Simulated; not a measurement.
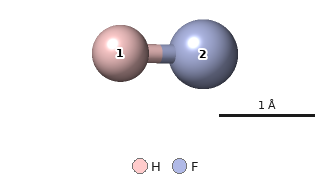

Fig. 1: The structure as given in the input (ball-and-stick view, seen at a tilt; atoms are numbered from 1 in the order of the input). Bond lengths as drawn: F–H 0.95 Å.

# HF: geometry relaxation

HF, computed with RKS PBE0-D4/def2-TZVP.

Figures and captions count atoms from 1; the log counts them from 0 in places.

### The input
```yaml
crystal:
  periodic: [false, false, false]
  atoms:
    - {symbol: H, position_ang: [-0.637538, 1.399941, -0.534020]}
    - {symbol: F, position_ang: [-1.016889, 0.967441, 0.219611]}
basis:
  gaussian: {orbitals: def2-TZVP}
hamiltonian: {xc: pbe0, dispersion: d4}
relax: {f_tol: 0.005, max_steps: 200}
```

Launch command:
```bash
dft run in.yaml --threads 8 --pin off --events-out ev --progress --plain --max-ram 19148MiB
```

### Log
```
Functional definition: PBE0
  name "PBE0"
  cite "Adamo & Barone, J. Chem. Phys. 110, 6158 (1999) doi:10.1063/1.478522"
  cite "Perdew, Burke & Ernzerhof, Phys. Rev. Lett. 77, 3865 (1996) doi:10.1103/PhysRevLett.77.3865"
  parent pbe
  parameter a = 0.25
  parameter kappa = 0.804
  parameter beta = 0.06672455060314922
  exchange = (1 - a)*pbe_x(kappa = kappa, mu = beta*pi^2/3) + a*exact_x
  correlation = pbe_c(beta = beta)
200 factors; their error is unknown
mean field evaluation 1: about -2730.3944 eV, gradient 3.1e1 eV
mean field evaluation 2: about -2729.0243 eV, gradient 4.6e1 eV
mean field evaluation 4: about -2731.7667 eV, gradient 1.4e-1 eV
mean field evaluation 8: about -2731.7793 eV, gradient 1.1e-2 eV
mean field -2731.77933692 eV, -100.3910389652 hartree, gradient 6.8e-6 eV, S^2 0.000000; 0 other end points of the search recorded, 0 dependent functions left out
the calculation of the forces begins
reference -2731.77934575 eV, -100.3910392899 hartree; 5, 5 occupied and 32, 32 virtual orbitals, 200 factors
relax step   1: F+E_penalty+E_count = -2731.78085939 eV  Δ(F+E_penalty+E_count) = +0.000e0 eV  max|allowed force component| = 1.224e0 eV/Å  Δτ_max = 0.0000 Å  (21 SCF iters, accepted)
these checks for a lower state are left out or cut short: starts, cluster_reference, orbital_swaps, neighbouring_geometries, increment
200 factors; their error is unknown
mean field evaluation 16: about -2731.7879 eV, gradient 5.3e-3 eV
mean field -2731.80056975 eV, -100.3918192572 hartree, gradient 2.5e-5 eV, S^2 0.000000; 0 other end points of the search recorded, 0 dependent functions left out
the calculation of the forces begins
reference -2731.80057827 eV, -100.3918195706 hartree; 5, 5 occupied and 32, 32 virtual orbitals, 200 factors
relax step   2: F+E_penalty+E_count = -2731.80208505 eV  Δ(F+E_penalty+E_count) = -2.123e-2 eV  max|allowed force component| = 2.899e-1 eV/Å  Δτ_max = 0.0110 Å  (24 SCF iters, accepted)
these checks for a lower state are left out or cut short: starts, cluster_reference, orbital_swaps, neighbouring_geometries, increment
200 factors; their error is unknown
mean field -2731.80169363 eV, -100.3918605592 hartree, gradient 2.5e-5 eV, S^2 0.000000; 0 other end points of the search recorded, 0 dependent functions left out
the calculation of the forces begins
reference -2731.80170206 eV, -100.3918608691 hartree; 5, 5 occupied and 32, 32 virtual orbitals, 200 factors
relax step   3: F+E_penalty+E_count = -2731.80320677 eV  Δ(F+E_penalty+E_count) = -1.122e-3 eV  max|allowed force component| = 2.233e-2 eV/Å  Δτ_max = 0.0033 Å  (25 SCF iters, accepted)
these checks for a lower state are left out or cut short: starts, cluster_reference, orbital_swaps, neighbouring_geometries, increment
200 factors; their error is unknown
mean field evaluation 32: about -2731.7890 eV, gradient 2.0e-5 eV
mean field -2731.80169967 eV, -100.3918607812 hartree, gradient 2.5e-5 eV, S^2 0.000000; 0 other end points of the search recorded, 0 dependent functions left out
the calculation of the forces begins
reference -2731.80170811 eV, -100.3918610913 hartree; 5, 5 occupied and 32, 32 virtual orbitals, 200 factors
relax step   4: F+E_penalty+E_count = -2731.80321299 eV  Δ(F+E_penalty+E_count) = -6.222e-6 eV  max|allowed force component| = 4.520e-3 eV/Å  Δτ_max = 0.0003 Å  (25 SCF iters, accepted)
```

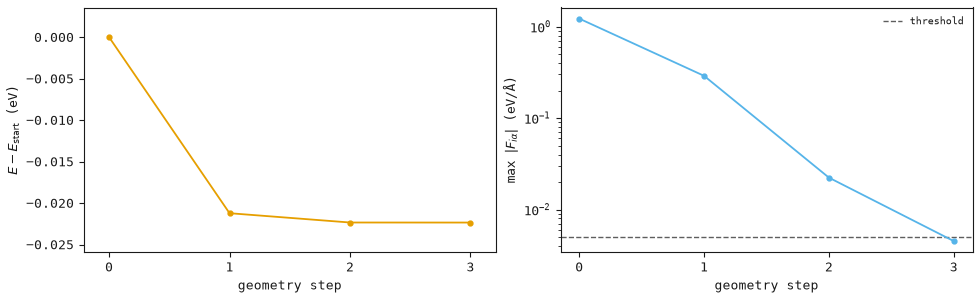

Fig. 2: Progress of the relaxation, step by step (the first geometry is step 0 here and step 1 in the log). The largest moves after the best rigid fit, 0.014 Å, are those of H1 and F2. By element the largest moves are H 0.014 Å, F 0.014 Å. Distances before and after: H1–F2 0.948 → 0.920 Å. After 3 geometry steps the energy has fallen by 0.022 eV. The largest force component goes from 1.2 to 0.0045 eV/Å. (Atoms are counted from 1 in the order of the input.)

```
200 factors; their error is unknown
mean field -2731.80169967 eV, -100.3918607812 hartree, gradient 2.5e-5 eV, S^2 0.000000; 1 other end points of the search recorded, 0 dependent functions left out
the calculation of the forces begins
reference -2731.80170811 eV, -100.3918610913 hartree; 5, 5 occupied and 32, 32 virtual orbitals, 200 factors
Total energy: -2731.80322143 eV, -100.3919167050 hartree
Atom 0 at    -0.643133     1.393562    -0.522904 Å, force    -0.002275    -0.002594     0.004520 eV/Å
Atom 1 at    -1.011294     0.973820     0.208495 Å, force     0.002275     0.002594    -0.004520 eV/Å
Dipole moment:     0.160386     0.182857    -0.318629 e Å
```

### Trajectory as extended XYZ (Å, eV, eV/Å), 4 frames, from step=1 to step=4
```
2
Properties=species:S:1:pos:R:3:forces:R:3 step=1 energy=-2731.78086
H    -0.6375    1.3999   -0.5340   -0.6163  -0.7027   1.2245
F    -1.0169    0.9674    0.2196    0.6163   0.7027  -1.2245
2
Properties=species:S:1:pos:R:3:forces:R:3 step=2 energy=-2731.80208
H    -0.6419    1.3949   -0.5253   -0.1459  -0.1663   0.2899
F    -1.0125    0.9724    0.2109    0.1459   0.1663  -0.2899
2
Properties=species:S:1:pos:R:3:forces:R:3 step=3 energy=-2731.80321
H    -0.6432    1.3934   -0.5227    0.0112   0.0128  -0.0223
F    -1.0112    0.9739    0.2083   -0.0112  -0.0128   0.0223
2
Properties=species:S:1:pos:R:3:forces:R:3 step=4 energy=-2731.80321
H    -0.6431    1.3936   -0.5229   -0.0023  -0.0026   0.0045
F    -1.0113    0.9738    0.2085    0.0023   0.0026  -0.0045
```

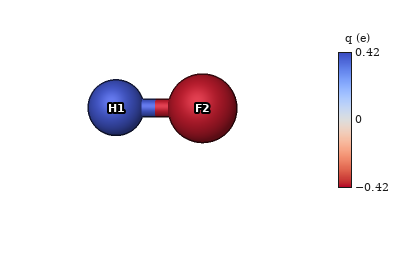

Fig. 3: Mulliken charges, as the colour of each atom (ball-and-stick view, seen on its broad side; atoms are numbered from 1 in the order of the input; Mulliken charges depend strongly on the basis). By element: H +0.40 and F −0.40 e.

### Key numbers

| quantity | value |
| --- | --- |
| outcome | converged |
| total energy | −2731.8032 eV |
| mean-field energy | −2731.8017 eV |
| dispersion energy | −0.0015 eV |
| SCF solution under orbital rotations | stable |
| largest force (length of the vector) at the end | 0.006 eV/Å |
| dipole moment | 1.93 D |
| hardware | 8 threads of Arm Neoverse V1, 23 GiB of memory available, shared host |
| peak memory | 0.47 GiB |

The PBE0-D4/def2-TZVP relaxation behind this (2 atoms in its input) took 0.4 s of wall time on 8 threads of Arm Neoverse V1. The machine was shared, and the program was a development build.
